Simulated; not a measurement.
# C10H10ClFTi: single points with varied inputs

Aim: run C10H10ClFTi under a spread of inputs, and see what each costs and gives.

Method: the settings change from run to run; program: unnamed code, Gaussian basis.

## 1. The geometry

The structure was relaxed beforehand with PBE0-D4 in a triple-zeta def2 set.

SMILES `[F][Ti]12345678([Cl])([C@H]9[C@@H]1[C@@H]2[C@@H]3[C@H]94)[C@H]1[C@@H]5[C@@H]6[C@@H]7[C@H]18`, 23 atoms, charge 0, spin multiplicity 1.

Atoms are counted from 1 here; the program's logs count them from 0.

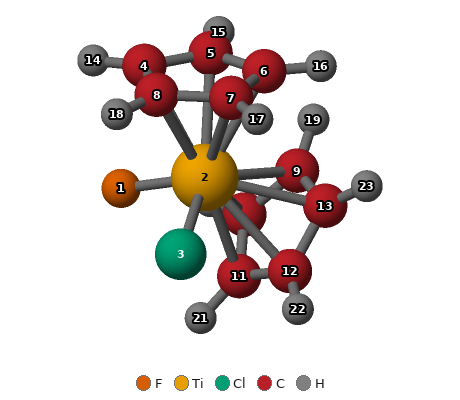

The structure; fluorine orange, titanium amber, chlorine teal, carbon red, hydrogen grey; atoms are numbered from 1 in the order of the file.

## 2. HSE06/ANO-RCC-VTZP

Options: multiplicity 3, D4 dispersion, the search for lower states set to full.

Contents of in.yaml:

```yaml
crystal:
  periodic: [false, false, false]
  atoms:
    - {symbol: F, position_ang: [0.548347, -0.260241, -2.180979]}
    - {symbol: Ti, position_ang: [0.261757, -0.381512, -0.393640]}
    - {symbol: Cl, position_ang: [1.206097, -2.484290, -0.079911]}
    - {symbol: C, position_ang: [-1.936971, -0.583793, -1.359757]}
    - {symbol: C, position_ang: [-1.924902, 0.500258, -0.460019]}
    - {symbol: C, position_ang: [-1.742172, -0.023600, 0.845437]}
    - {symbol: C, position_ang: [-1.576395, -1.408109, 0.734732]}
    - {symbol: C, position_ang: [-1.694210, -1.754445, -0.636743]}
    - {symbol: C, position_ang: [0.652988, 1.745547, 0.571464]}
    - {symbol: C, position_ang: [1.506800, 1.648461, -0.539568]}
    - {symbol: C, position_ang: [2.435223, 0.620194, -0.289738]}
    - {symbol: C, position_ang: [2.171355, 0.098285, 0.990524]}
    - {symbol: C, position_ang: [1.062220, 0.776279, 1.521833]}
    - {symbol: H, position_ang: [-1.996641, -0.507491, -2.433717]}
    - {symbol: H, position_ang: [-2.065133, 1.538957, -0.717738]}
    - {symbol: H, position_ang: [-1.714248, 0.548857, 1.758879]}
    - {symbol: H, position_ang: [-1.357583, -2.092681, 1.539312]}
    - {symbol: H, position_ang: [-1.557934, -2.740963, -1.049157]}
    - {symbol: H, position_ang: [-0.165185, 2.439454, 0.684036]}
    - {symbol: H, position_ang: [1.413723, 2.203465, -1.460240]}
    - {symbol: H, position_ang: [3.171084, 0.247826, -0.985160]}
    - {symbol: H, position_ang: [2.689138, -0.724360, 1.454641]}
    - {symbol: H, position_ang: [0.612660, 0.593934, 2.485506]}
basis:
  gaussian: {orbitals: ANO-RCC-VTZP}
magnetization: {spin_polarized: true, initial_magnetization: 2}
hamiltonian: {xc: {name: HSE06}, dispersion: d4}
scf: {lower_state_search: full}
output: {forces: true}
```

Command:

```
$ dft run in.yaml --threads 11 --pin off --events-out ev --progress --plain --max-ram 174080MiB --backend cuda --devices 0, --max-vram 75GiB
```

Output (excerpt; [...] marks lines left out):

```text
Functional definition: HSE06
  name "HSE06"
  cite "Heyd, Scuseria & Ernzerhof, J. Chem. Phys. 118, 8207 (2003) doi:10.1063/1.1564060"
  cite "Krukau, Vydrov, Izmaylov & Scuseria, J. Chem. Phys. 125, 224106 (2006) doi:10.1063/1.2404663"
  cite "Heyd & Scuseria, J. Chem. Phys. 120, 7274 (2004) doi:10.1063/1.1668634"
  cite "Ernzerhof & Perdew, J. Chem. Phys. 109, 3313 (1998) doi:10.1063/1.476928"
  cite "Perdew, Burke & Ernzerhof, Phys. Rev. Lett. 77, 3865 (1996) doi:10.1103/PhysRevLett.77.3865"
  parent pbe
[...]
  # The whole range is PBE's own exchange, as in plane waves. The composition of these papers is wPBEh.
[...]
3972 factors; their error is unknown
227 factors; integrals over basis functions are off by at most 4.7e-7 eV
[...]
mean field -49034.06536408 eV, -1801.9686656466 hartree, gradient 2.0e-5 eV, S^2 2.010709; 15 other end points of the search recorded, 0 dependent functions left out
[...]
reference -49034.06545393 eV, -1801.9686689486 hartree; 60, 58 occupied and 503, 505 virtual orbitals, 3972 factors
Total energy: -49034.76412814 eV, -1801.9943447524 hartree
Relativity: scalar
Atom 0 at     0.548347    -0.260241    -2.180979 Å, force     0.441280    -0.387838    -1.540668 eV/Å
Atom 1 at     0.261757    -0.381512    -0.393640 Å, force    -0.182354     0.012384     0.911728 eV/Å
Atom 2 at     1.206097    -2.484290    -0.079911 Å, force     0.279589    -0.505431    -0.322386 eV/Å
[...]
Atom 7 at    -1.694210    -1.754445    -0.636743 Å, force     0.066689    -0.519295     0.276733 eV/Å
Atom 8 at     0.652988     1.745547     0.571464 Å, force     0.034843     0.434127    -0.343184 eV/Å
Atom 9 at     1.506800     1.648461    -0.539568 Å, force    -0.237579     0.314307    -0.211898 eV/Å
Atom 10 at     2.435223     0.620194    -0.289738 Å, force     0.068664     0.413427    -0.693394 eV/Å
Atom 11 at     2.171355     0.098285     0.990524 Å, force    -0.756190    -0.148685     1.320625 eV/Å
Atom 12 at     1.062220     0.776279     1.521833 Å, force     0.819850    -0.567550     0.523545 eV/Å
Atom 13 at    -1.996641    -0.507491    -2.433717 Å, force    -0.002726    -0.001238     0.059696 eV/Å
Atom 14 at    -2.065133     1.538957    -0.717738 Å, force    -0.092285    -0.061119    -0.012879 eV/Å
Atom 15 at    -1.714248     0.548857     1.758879 Å, force    -0.095779    -0.024731    -0.016565 eV/Å
Atom 16 at    -1.357583    -2.092681     1.539312 Å, force    -0.059229     0.022182    -0.043504 eV/Å
Atom 17 at    -1.557934    -2.740963    -1.049157 Å, force    -0.146400    -0.029351     0.010670 eV/Å
Atom 18 at    -0.165185     2.439454     0.684036 Å, force     0.093955     0.069712     0.047463 eV/Å
Atom 19 at     1.413723     2.203465    -1.460240 Å, force     0.018806    -0.042374     0.061877 eV/Å
Atom 20 at     3.171084     0.247826    -0.985160 Å, force     0.019282     0.055602     0.030081 eV/Å
Atom 21 at     2.689138    -0.724360     1.454641 Å, force     0.053665     0.069608     0.036351 eV/Å
Atom 22 at     0.612660     0.593934     2.485506 Å, force     0.061758     0.026836    -0.019882 eV/Å
Dipole moment:    -0.426592     0.659047     0.557157 e Å
```

Wall time 65 s (1 × H100 with 11 threads of AMD EPYC 7R13, shared host); peak host memory 3 GiB.

Largest force 1.649 eV/Å, dipole 4.62 D, ⟨S²⟩ 2.011.

## 3. wPBEh/def2-SVP

Edit in.yaml of step 2 so:

```diff
@@ -27,6 +27,3 @@
 basis:
-  gaussian: {orbitals: ANO-RCC-VTZP}
-magnetization: {spin_polarized: true, initial_magnetization: 2}
-hamiltonian: {xc: {name: HSE06}, dispersion: d4}
-scf: {lower_state_search: full}
-output: {forces: true}
+  gaussian: {orbitals: def2-SVP}
+hamiltonian: {xc: {name: wPBEh}}
```

Command:

```
$ dft run in.yaml --threads 11 --pin off --events-out ev --progress --plain --max-ram 174080MiB --backend cpu
```

Output (excerpt; [...] marks lines left out):

```text
Functional definition: wPBEh
  name "wPBEh"
  cite "Heyd, Scuseria & Ernzerhof, J. Chem. Phys. 118, 8207 (2003) doi:10.1063/1.1564060"
  cite "Krukau, Vydrov, Izmaylov & Scuseria, J. Chem. Phys. 125, 224106 (2006) doi:10.1063/1.2404663"
  cite "Heyd & Scuseria, J. Chem. Phys. 120, 7274 (2004) doi:10.1063/1.1668634"
  cite "Ernzerhof & Perdew, J. Chem. Phys. 109, 3313 (1998) doi:10.1063/1.476928"
  cite "Perdew, Burke & Ernzerhof, Phys. Rev. Lett. 77, 3865 (1996) doi:10.1103/PhysRevLett.77.3865"
  parent pbe
[...]
2976 factors; their error is unknown
181 factors; integrals over basis functions are off by at most 1.9e-7 eV
[...]
mean field -48853.39442142 eV, -1795.3291309672 hartree, gradient 2.6e-5 eV, S^2 0.000000; 0 other end points of the search recorded, 0 dependent functions left out
reference -48853.39451714 eV, -1795.3291344849 hartree; 59, 59 occupied and 194, 194 virtual orbitals, 2976 factors
Total energy: -48853.39451714 eV, -1795.3291344849 hartree
```

It took 4.4 s on 11 threads of AMD EPYC 7R13, shared host; peak memory 1.4 GiB.

## 4. wPBEh/def2-SVP

This run has atoms shaken by 0.15 Å, density fitting with def2-universal-jkfit.

Contents of in.yaml:

```yaml
crystal:
  periodic: [false, false, false]
  atoms:
    - {symbol: F, position_ang: [0.385058, -0.442298, -2.126559]}
    - {symbol: Ti, position_ang: [0.114279, -0.688530, -0.485068]}
    - {symbol: Cl, position_ang: [1.099010, -2.404480, -0.024047]}
    - {symbol: C, position_ang: [-1.806124, -0.635382, -1.360397]}
    - {symbol: C, position_ang: [-2.209323, 0.386523, -0.259082]}
    - {symbol: C, position_ang: [-2.082927, -0.040389, 0.970304]}
    - {symbol: C, position_ang: [-1.862785, -1.413901, 0.805471]}
    - {symbol: C, position_ang: [-1.714071, -1.724121, -0.752067]}
    - {symbol: C, position_ang: [0.894661, 1.814486, 0.653897]}
    - {symbol: C, position_ang: [1.514481, 1.686699, -0.652583]}
    - {symbol: C, position_ang: [2.439333, 0.458990, -0.371402]}
    - {symbol: C, position_ang: [2.184879, -0.165989, 0.889597]}
    - {symbol: C, position_ang: [1.116891, 0.706840, 1.497565]}
    - {symbol: H, position_ang: [-2.124504, -0.472906, -2.810941]}
    - {symbol: H, position_ang: [-1.911965, 1.794403, -0.689342]}
    - {symbol: H, position_ang: [-1.601603, 0.612260, 1.650941]}
    - {symbol: H, position_ang: [-1.303735, -1.975685, 1.367281]}
    - {symbol: H, position_ang: [-1.451356, -2.965519, -1.171630]}
    - {symbol: H, position_ang: [-0.231971, 2.398733, 0.913066]}
    - {symbol: H, position_ang: [1.599996, 2.376343, -1.785467]}
    - {symbol: H, position_ang: [2.842216, 0.346157, -1.178398]}
    - {symbol: H, position_ang: [2.964482, -0.684323, 1.483088]}
    - {symbol: H, position_ang: [0.630771, 0.713515, 2.628798]}
basis:
  gaussian: {orbitals: def2-SVP, fitting: {mean_field: def2-universal-jkfit}}
hamiltonian: {xc: {name: wPBEh}}
output: {forces: true}
```

Same command.

Output (excerpt; [...] marks lines left out):

```text
Functional definition: wPBEh
  name "wPBEh"
  cite "Heyd, Scuseria & Ernzerhof, J. Chem. Phys. 118, 8207 (2003) doi:10.1063/1.1564060"
  cite "Krukau, Vydrov, Izmaylov & Scuseria, J. Chem. Phys. 125, 224106 (2006) doi:10.1063/1.2404663"
  cite "Heyd & Scuseria, J. Chem. Phys. 120, 7274 (2004) doi:10.1063/1.1668634"
  cite "Ernzerhof & Perdew, J. Chem. Phys. 109, 3313 (1998) doi:10.1063/1.476928"
  cite "Perdew, Burke & Ernzerhof, Phys. Rev. Lett. 77, 3865 (1996) doi:10.1103/PhysRevLett.77.3865"
  parent pbe
[...]
1399 factors; integrals over basis functions are off by at most 3.3e-1 eV
1399 factors; integrals over basis functions are off by at most 1.8e-7 eV
[...]
mean field -48840.32857044 eV, -1794.8489698000 hartree, gradient 1.0e-5 eV, S^2 0.000000; 0 other end points of the search recorded, 0 dependent functions left out
[...]
Atom 13 at    -2.124504    -0.472906    -2.810941 Å, force     1.366445    -0.322563     5.029718 eV/Å
Atom 14 at    -1.911965     1.794403    -0.689342 Å, force    -1.381041    -4.442795     1.589330 eV/Å
Atom 15 at    -1.601603     0.612260     1.650941 Å, force    -0.495423     0.540069     1.863845 eV/Å
Atom 16 at    -1.303735    -1.975685     1.367281 Å, force     2.706203    -3.890281     4.256309 eV/Å
Atom 17 at    -1.451356    -2.965519    -1.171630 Å, force    -1.075152     4.281623     1.334493 eV/Å
Atom 18 at    -0.231971     2.398733     0.913066 Å, force     3.743136    -1.020856    -0.932398 eV/Å
Atom 19 at     1.599996     2.376343    -1.785467 Å, force    -0.624901    -2.316825     4.160194 eV/Å
Atom 20 at     2.842216     0.346157    -1.178398 Å, force     6.333478    -2.977171    -9.182526 eV/Å
Atom 21 at     2.964482    -0.684323     1.483088 Å, force    -0.936283    -0.639304    -0.541581 eV/Å
Atom 22 at     0.630771     0.713515     2.628798 Å, force     1.580360    -0.423913    -3.067168 eV/Å
Dipole moment:    -0.214795     0.021255     0.091735 e Å
```

Wall time 7 s (11 threads of AMD EPYC 7R13, shared host); peak memory 1.6 GiB.

Largest force 13.804 eV/Å, dipole 1.13 D.

## 5. SVWN5/def2-mTZVP

Contents of in.yaml:

```yaml
crystal:
  periodic: [false, false, false]
  atoms:
    - {symbol: F, position_ang: [0.548347, -0.260241, -2.180979]}
    - {symbol: Ti, position_ang: [0.261757, -0.381512, -0.393640]}
    - {symbol: Cl, position_ang: [1.206097, -2.484290, -0.079911]}
    - {symbol: C, position_ang: [-1.936971, -0.583793, -1.359757]}
    - {symbol: C, position_ang: [-1.924902, 0.500258, -0.460019]}
    - {symbol: C, position_ang: [-1.742172, -0.023600, 0.845437]}
    - {symbol: C, position_ang: [-1.576395, -1.408109, 0.734732]}
    - {symbol: C, position_ang: [-1.694210, -1.754445, -0.636743]}
    - {symbol: C, position_ang: [0.652988, 1.745547, 0.571464]}
    - {symbol: C, position_ang: [1.506800, 1.648461, -0.539568]}
    - {symbol: C, position_ang: [2.435223, 0.620194, -0.289738]}
    - {symbol: C, position_ang: [2.171355, 0.098285, 0.990524]}
    - {symbol: C, position_ang: [1.062220, 0.776279, 1.521833]}
    - {symbol: H, position_ang: [-1.996641, -0.507491, -2.433717]}
    - {symbol: H, position_ang: [-2.065133, 1.538957, -0.717738]}
    - {symbol: H, position_ang: [-1.714248, 0.548857, 1.758879]}
    - {symbol: H, position_ang: [-1.357583, -2.092681, 1.539312]}
    - {symbol: H, position_ang: [-1.557934, -2.740963, -1.049157]}
    - {symbol: H, position_ang: [-0.165185, 2.439454, 0.684036]}
    - {symbol: H, position_ang: [1.413723, 2.203465, -1.460240]}
    - {symbol: H, position_ang: [3.171084, 0.247826, -0.985160]}
    - {symbol: H, position_ang: [2.689138, -0.724360, 1.454641]}
    - {symbol: H, position_ang: [0.612660, 0.593934, 2.485506]}
basis:
  gaussian: {orbitals: def2-mTZVP}
hamiltonian: {xc: {name: SVWN5}}
output: {forces: true}
```

Command:

```
$ dft run in.yaml --threads 11 --pin off --events-out ev --progress --plain --max-ram 174080MiB --backend cuda --devices 0, --max-vram 75GiB
```

Output (excerpt; [...] marks lines left out):

```text
Functional definition: SVWN5
  name "SVWN5"
  cite "Dirac, Proc. Camb. Phil. Soc. 26, 376 (1930) doi:10.1017/S0305004100016108"
  cite "Slater, Phys. Rev. 81, 385 (1951) doi:10.1103/PhysRev.81.385"
  cite "Vosko, Wilk & Nusair, Can. J. Phys. 58, 1200 (1980) doi:10.1139/p80-159"
[...]
2994 factors; their error is unknown
[...]
mean field -48688.51619172 eV, -1789.2699677840 hartree, gradient 1.5e-5 eV, S^2 0.000000; 0 other end points of the search recorded, 0 dependent functions left out
[...]
reference -48688.51624537 eV, -1789.2699697556 hartree; 59, 59 occupied and 235, 235 virtual orbitals, 2994 factors
Total energy: -48688.51624537 eV, -1789.2699697556 hartree
Atom 0 at     0.548347    -0.260241    -2.180979 Å, force    -0.036422     0.031991     0.113521 eV/Å
Atom 1 at     0.261757    -0.381512    -0.393640 Å, force    -0.024219     0.010873     0.060886 eV/Å
[...]
Atom 13 at    -1.996641    -0.507491    -2.433717 Å, force     0.014008     0.030649    -0.395955 eV/Å
Atom 14 at    -2.065133     1.538957    -0.717738 Å, force    -0.036327     0.374856    -0.091180 eV/Å
Atom 15 at    -1.714248     0.548857     1.758879 Å, force     0.031338     0.220318     0.336620 eV/Å
Atom 16 at    -1.357583    -2.092681     1.539312 Å, force     0.094823    -0.254022     0.279716 eV/Å
Atom 17 at    -1.557934    -2.740963    -1.049157 Å, force     0.072391    -0.362423    -0.144229 eV/Å
Atom 18 at    -0.165185     2.439454     0.684036 Å, force    -0.319144     0.240245     0.036871 eV/Å
Atom 19 at     1.413723     2.203465    -1.460240 Å, force    -0.040719     0.177671    -0.342255 eV/Å
Atom 20 at     3.171084     0.247826    -0.985160 Å, force     0.252521    -0.143241    -0.255572 eV/Å
Atom 21 at     2.689138    -0.724360     1.454641 Å, force     0.181773    -0.329542     0.157678 eV/Å
Atom 22 at     0.612660     0.593934     2.485506 Å, force    -0.175406    -0.074121     0.342144 eV/Å
Dipole moment:    -0.373610     0.615210     0.392869 e Å
```

Run time: 2.9 s. Hardware: 1 × H100 with 11 threads of AMD EPYC 7R13, shared host; peak host memory 0.91 GiB.

Largest force 0.440 eV/Å, dipole 3.94 D.

## 6. PBEsol/6-31G

Set apart from the defaults: charge -1, multiplicity 2, atoms shaken by 0.15 Å.

Contents of in.yaml:

```yaml
crystal:
  periodic: [false, false, false]
  atoms:
    - {symbol: F, position_ang: [0.569188, -0.267660, -2.153929]}
    - {symbol: Ti, position_ang: [0.426257, -0.444723, -0.303538]}
    - {symbol: Cl, position_ang: [1.388767, -2.575965, -0.016150]}
    - {symbol: C, position_ang: [-1.656713, -0.383969, -1.472191]}
    - {symbol: C, position_ang: [-1.750057, 0.566964, -0.515106]}
    - {symbol: C, position_ang: [-1.806341, -0.296234, 1.186310]}
    - {symbol: C, position_ang: [-1.573785, -1.535064, 0.528015]}
    - {symbol: C, position_ang: [-1.551845, -1.676828, -0.747279]}
    - {symbol: C, position_ang: [0.667715, 1.796617, 0.512410]}
    - {symbol: C, position_ang: [1.699632, 1.406153, -0.439253]}
    - {symbol: C, position_ang: [2.382887, 0.508862, -0.219988]}
    - {symbol: C, position_ang: [2.162525, 0.098406, 1.076766]}
    - {symbol: C, position_ang: [1.059476, 0.538790, 1.642156]}
    - {symbol: H, position_ang: [-2.004612, -0.670772, -2.698410]}
    - {symbol: H, position_ang: [-1.910624, 1.624705, -0.569082]}
    - {symbol: H, position_ang: [-1.713367, 0.321879, 1.678551]}
    - {symbol: H, position_ang: [-1.172262, -1.706820, 1.467976]}
    - {symbol: H, position_ang: [-1.529287, -2.633610, -1.075025]}
    - {symbol: H, position_ang: [-0.157531, 2.536488, 0.588799]}
    - {symbol: H, position_ang: [1.364769, 2.060027, -1.487286]}
    - {symbol: H, position_ang: [3.364881, 0.084105, -0.933015]}
    - {symbol: H, position_ang: [2.608819, -0.789941, 1.247826]}
    - {symbol: H, position_ang: [0.645089, 0.267284, 2.636427]}
basis:
  gaussian: {orbitals: 6-31G}
total_charge: -1
magnetization: {spin_polarized: true, initial_magnetization: 1}
hamiltonian: {xc: {name: PBEsol}}
output: {forces: true}
```

Command:

```
$ dft run in.yaml --threads 11 --pin off --events-out ev --progress --plain --max-ram 174080MiB --backend cpu
```

Output (excerpt; [...] marks lines left out):

```text
Functional definition: PBEsol
  name "PBEsol"
  cite "Perdew et al., Phys. Rev. Lett. 100, 136406 (2008) doi:10.1103/PhysRevLett.100.136406"
  cite "Perdew, Burke & Ernzerhof, Phys. Rev. Lett. 77, 3865 (1996) doi:10.1103/PhysRevLett.77.3865"
  parent pbesol
[...]
2725 factors; their error is unknown
[...]
mean field -48748.29462097 eV, -1791.4667845398 hartree, gradient 8.2e-6 eV, S^2 0.754002; 8 other end points of the search recorded, 0 dependent functions left out
[...]
reference -48748.29471955 eV, -1791.4667881623 hartree; 60, 59 occupied and 101, 102 virtual orbitals, 2725 factors
Total energy: -48748.29471955 eV, -1791.4667881623 hartree
Atom 0 at     0.569188    -0.267660    -2.153929 Å, force     1.041747    -0.483848    -1.277460 eV/Å
Atom 1 at     0.426257    -0.444723    -0.303538 Å, force    -2.791239     0.728447    -0.432454 eV/Å
[...]
Atom 13 at    -2.004612    -0.670772    -2.698410 Å, force     1.410899     1.895915     3.390506 eV/Å
Atom 14 at    -1.910624     1.624705    -0.569082 Å, force    -0.129372     0.783266    -0.329530 eV/Å
Atom 15 at    -1.713367     0.321879     1.678551 Å, force     3.308184    19.407004    17.638403 eV/Å
Atom 16 at    -1.172262    -1.706820     1.467976 Å, force     1.730382    -4.865451     2.091740 eV/Å
Atom 17 at    -1.529287    -2.633610    -1.075025 Å, force     0.445335    -2.990683    -2.288634 eV/Å
Atom 18 at    -0.157531     2.536488     0.588799 Å, force     0.682665    -0.533036    -0.386444 eV/Å
Atom 19 at     1.364769     2.060027    -1.487286 Å, force     1.804129    -1.980326     2.331076 eV/Å
Atom 20 at     3.364881     0.084105    -0.933015 Å, force    -2.958945     1.039331     2.181923 eV/Å
Atom 21 at     2.608819    -0.789941     1.247826 Å, force     1.917808    -3.164242     1.871171 eV/Å
Atom 22 at     0.645089     0.267284     2.636427 Å, force     0.092579     0.336616    -0.695504 eV/Å
Dipole moment:    -0.214252     0.719064     0.400589 e Å
```

Run time: 9.5 s. Hardware: 11 threads of AMD EPYC 7R13, shared host; peak memory 0.59 GiB.

Largest force 29.685 eV/Å, ⟨S²⟩ 0.754.

[end of part 1 of 2]
